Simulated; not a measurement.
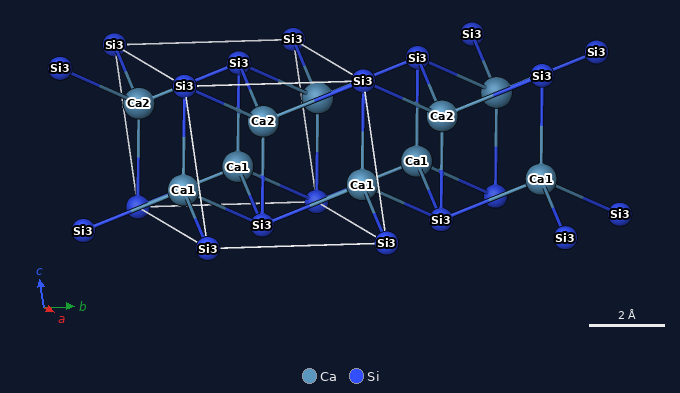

The input geometry of run A (ball-and-stick view of the cell 2 times as large as that of the calculation, set on its symmetry axes, repeated 1 × 2 × 1, seen slightly off an axis; bonded neighbours outside the cell are drawn too; atoms are numbered from 1 in the order of the input).

**Ca₂Si: a changed input and its effect**

System: Ca₂Si (C2/m, 3 atoms in the cell).
Method of run A: DFT LDA, scalar-relativistic, plane waves, PAW, no spin polarisation.

The structure derives from a Materials Project entry. Text and figures count atoms from 1; the logs count them from 0 in places.

## Input file, run A
```yaml
crystal:
  lattice:
    - [0.0, 3.5017259204, 3.5017259204]
    - [3.5017259204, 0.0, 3.5017259204]
    - [3.5017259204, 3.5017259204, 0.0]
  atoms:
    - { symbol: Ca, position: [0.75, 0.75, 0.7034515254] }
    - { symbol: Ca, position: [0.25, 0.25, 0.2965484746] }
    - { symbol: Si, position: [0.0, 0.0, 0.0] }
basis:
  ecutwfc: 420
kpoints:
  mp_grid: { grid: [8, 8, 8] }
hamiltonian:
  xc: lda
  pseudopotentials: { kind: paw }
scf:
  occupations: { method: gaussian, width: 0.05 }
output:
  forces: true
  stress: true
  eigenvalues: true
  write_density: true
  write_potential: true
  elf: true
  volumetric_format: npy
```

Command:
```bash
dft run input.yaml --threads 1 --pin off --max-ram 2048MiB --backend cpu --events-out ev --progress --plain --runs-dir out
```

Hardware: 1 thread of Arm Neoverse N1, 98 GiB of memory available, shared host.

## Output, shortened to warnings, some set-up lines, iterations and results (run A)
```
Basis set: ecut = 420 eV, 1687 PW (Γ)
Symmetry: 4 space group operations
k-points: 150 of 512
Initial density: superposition of atomic densities (neutral atoms: chi_scale 0, normalization atom), corrected by the library's trained network
[...]
SCF iter   1: F=—  HF=-4155.032196 eV  |F-HF|=—  |Δ(HF+E_count)|=         —  Δρ=4.60e-3  dr2=1.31e-2  ethr=1.77e-3  ⟨swp⟩=7.1  Hψ=15035  notcnv=0
SCF iter   2: F=—  HF=-4155.030764 eV  |F-HF|=—  |Δ(HF+E_count)|=   1.43e-3  Δρ=2.15e-3  dr2=2.29e-3  ethr=5.48e-5  ⟨swp⟩=2.6  Hψ=4852  notcnv=0
SCF iter   3: F=—  HF=-4155.030696 eV  |F-HF|=—  |Δ(HF+E_count)|=   6.83e-5  Δρ=3.96e-4  dr2=1.89e-4  ethr=9.55e-6  ⟨swp⟩=1.1  Hψ=2448  notcnv=0
SCF iter   4: F=—  HF=-4155.030672 eV  |F-HF|=—  |Δ(HF+E_count)|=   2.40e-5  Δρ=1.19e-4  dr2=3.12e-5  ethr=7.88e-7  ⟨swp⟩=2.0  Hψ=3000  notcnv=0
SCF iter   5: F=—  HF=-4155.030663 eV  |F-HF|=—  |Δ(HF+E_count)|=   9.38e-6  Δρ=2.18e-5  dr2=5.44e-7  ethr=1.30e-7  ⟨swp⟩=2.0  Hψ=2990  notcnv=0
SCF iter   6: F=-4155.030663 eV  HF=-4155.030663 eV  |F-HF|=1.01e-8  |Δ(HF+E_count)|=   8.52e-8  Δρ=4.27e-6  dr2=1.64e-8  ethr=4.17e-10  ⟨swp⟩=9.8  Hψ=17745  notcnv=0
SCF 1 converged in 6 iterations: F = -4155.030663 eV  dr2 = 1.64e-8
SCF converged after 6 iterations
Free energy (F): -4155.030663 eV
Harris-Foulkes:  -4155.030663 eV  (|F-HF|=1.01e-8)
Internal energy: -4155.030663 eV  (E = F + TS)
E sigma→0 (E₀):  -4155.030663 eV
Entropy (-TS):   -0.000000 eV (-0.000 meV/atom)
Fermi energy:    5.714482 eV
--- Per-component energies (eV) ---
  E_band       = -302.626456
  E_kinetic    = 595.971053
  E_local      = -1670.230417  (includes V_loc(G=0)·N_el)
  E_nonlocal   = 161.729766
  E_hartree    = 565.819028
  E_xc         = -325.076045
  E_vxc        = -386.912413  (∫ρ·V_xc dr)
  E_paw        = -2118.687533  (= ΣΔE_a)
  E_vpaw       = -134.822890  (= ΣTr[D̂ρ^β])
  E_aug_tail   = -0.000004  (compensation charges beyond the density's cutoff)
  E_ewald      = -1365.207172
  E_core_change = 0.650662  (= ΣΔE_core)
  E_smearing   = -0.000000  (= −TS)
  E_closure    = -0.000000  (closes the sum)
  Σ components = -4155.030663   (vs F -4155.030663, Δ=0.00e0)
--- Forces (eV/Å), atoms counted from 1 ---
  atom   1  Ca     0.91728660     0.91728660    -0.20370659
  atom   2  Ca    -0.91728660    -0.91728660     0.20370659
  atom   3  Si    -0.00000000    -0.00000000     0.00000000
  max |Σ_I F_I| component: 3.94e-31 eV/Å
--- Stress (GPa, compression-positive) ---
        1.123742      -0.141588      -1.462858
       -0.141588       1.123742      -1.462858
       -1.462858      -1.462858       0.197327
  P = ⅓ Tr σ = 0.8149 GPa (8.149 kbar)
```

The input of run B differs as follows (lines with − go, lines with + come):
```diff
-    - { symbol: Ca, position: [0.75, 0.75, 0.7034515254] }
-    - { symbol: Ca, position: [0.25, 0.25, 0.2965484746] }
+    - { symbol: Ca, position: [0.7674485386, 0.7325514614, 0.720900064] }
+    - { symbol: Ca, position: [0.2325514614, 0.2674485386, 0.279099936] }
```

Predict how the results change.

With the same functional and potentials, run B lies 45.9 meV per atom lower. The pressure goes from 0.81 to 0.42 GPa. The largest force goes from 1.313 to 0.973 eV/Å. The number of SCF iterations is the same. The irreducible k-points go from 150 to 260. On the same kind of shared host run B took about 1.7 times as long.

## Output, shortened to warnings, some set-up lines, iterations and results (run B)
```
Basis set: ecut = 420 eV, 1687 PW (Γ)
Symmetry: 2 space group operations
k-points: 260 of 512
Initial density: superposition of atomic densities (neutral atoms: chi_scale 0, normalization atom), corrected by the library's trained network
[...]
SCF iter   1: F=—  HF=-4155.170143 eV  |F-HF|=—  |Δ(HF+E_count)|=         —  Δρ=4.58e-3  dr2=1.35e-2  ethr=1.77e-3  ⟨swp⟩=7.0  Hψ=25969  notcnv=0
SCF iter   2: F=—  HF=-4155.168601 eV  |F-HF|=—  |Δ(HF+E_count)|=   1.54e-3  Δρ=2.16e-3  dr2=2.30e-3  ethr=5.61e-5  ⟨swp⟩=2.5  Hψ=7925  notcnv=0
SCF iter   3: F=—  HF=-4155.168558 eV  |F-HF|=—  |Δ(HF+E_count)|=   4.26e-5  Δρ=4.64e-4  dr2=2.85e-4  ethr=9.58e-6  ⟨swp⟩=2.4  Hψ=5061  notcnv=0
SCF iter   4: F=—  HF=-4155.168510 eV  |F-HF|=—  |Δ(HF+E_count)|=   4.87e-5  Δρ=1.14e-4  dr2=2.75e-5  ethr=1.19e-6  ⟨swp⟩=2.0  Hψ=5200  notcnv=0
SCF iter   5: F=—  HF=-4155.168502 eV  |F-HF|=—  |Δ(HF+E_count)|=   7.64e-6  Δρ=2.07e-5  dr2=4.67e-7  ethr=1.14e-7  ⟨swp⟩=2.0  Hψ=5182  notcnv=0
SCF iter   6: F=-4155.168502 eV  HF=-4155.168502 eV  |F-HF|=9.48e-9  |Δ(HF+E_count)|=   3.92e-8  Δρ=4.23e-6  dr2=1.57e-8  ethr=4.17e-10  ⟨swp⟩=9.4  Hψ=30341  notcnv=0
SCF 1 converged in 6 iterations: F = -4155.168502 eV  dr2 = 1.57e-8
SCF converged after 6 iterations
Free energy (F): -4155.168502 eV
Harris-Foulkes:  -4155.168502 eV  (|F-HF|=9.48e-9)
Internal energy: -4155.168502 eV  (E = F + TS)
E sigma→0 (E₀):  -4155.168502 eV
Entropy (-TS):   -0.000000 eV (-0.000 meV/atom)
Fermi energy:    5.711185 eV
--- Per-component energies (eV) ---
  E_band       = -302.407016
  E_kinetic    = 595.592630
  E_local      = -1662.294707  (includes V_loc(G=0)·N_el)
  E_nonlocal   = 161.607552
  E_hartree    = 562.129287
  E_xc         = -324.972046
  E_vxc        = -386.779007  (∫ρ·V_xc dr)
  E_paw        = -2118.658328  (= ΣΔE_a)
  E_vpaw       = -134.792278  (= ΣTr[D̂ρ^β])
  E_aug_tail   = -0.000004  (compensation charges beyond the density's cutoff)
  E_ewald      = -1369.223549
  E_core_change = 0.650662  (= ΣΔE_core)
  E_smearing   = -0.000000  (= −TS)
  E_closure    = 0.000000  (closes the sum)
  Σ components = -4155.168502   (vs F -4155.168502, Δ=0.00e0)
--- Forces (eV/Å), atoms counted from 1 ---
  atom   1  Ca     0.94635283     0.22195914    -0.05019111
  atom   2  Ca    -0.94635283    -0.22195914     0.05019111
  atom   3  Si     0.00000000     0.00000000     0.00000000
  max |Σ_I F_I| component: 0.00e0 eV/Å
--- Stress (GPa, compression-positive) ---
        1.073752      -0.035975      -0.358930
       -0.035975       0.127902      -1.344300
       -0.358930      -1.344300       0.067933
  P = ⅓ Tr σ = 0.4232 GPa (4.232 kbar)
```

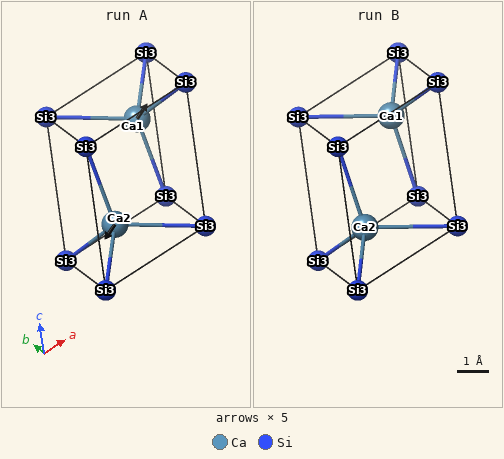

The two input geometries at one scale (ball-and-stick view of the cell of the calculation, seen slightly off an axis). The black arrows on the first give the shifts of the atoms relative to the cell, with their mean removed, magnified 5 times. The largest moves, 0.12 Å, are those of Ca1 and Ca2. Si stays in place. (The mean shift of all atoms is removed.) The cell doesn't change. Among the contacts that change: Ca1–Si3 3.041 → 2.966 Å.

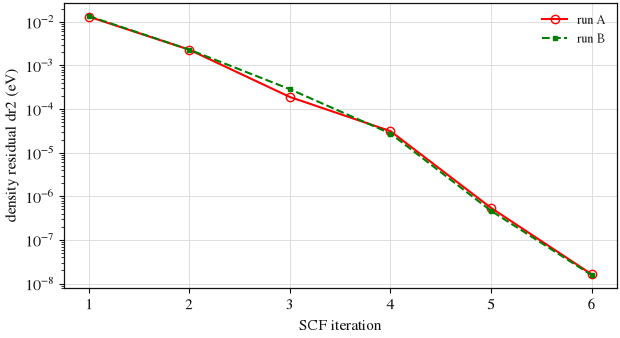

Convergence of the two runs: density residual dr2 against the SCF iteration. Run A takes 6 iterations in all, and run B takes 6.

## The two runs side by side

| quantity | run A | run B |
| --- | --- | --- |
| outcome | converged | converged |
| free energy per atom (eV) | −1385.0102 | −1385.0562 |
| gap on the mesh (eV) | 0.28 | 0.29 |
| pressure (GPa) | 0.81 | 0.42 |
| largest force (eV/Å) | 1.313 | 0.973 |
| SCF iterations | 6 | 6 |
| irreducible k-points | 150 | 260 |
| plane waves at Γ | 1687 | 1687 |
| wall time (shared host) | 25 s | 42 s |
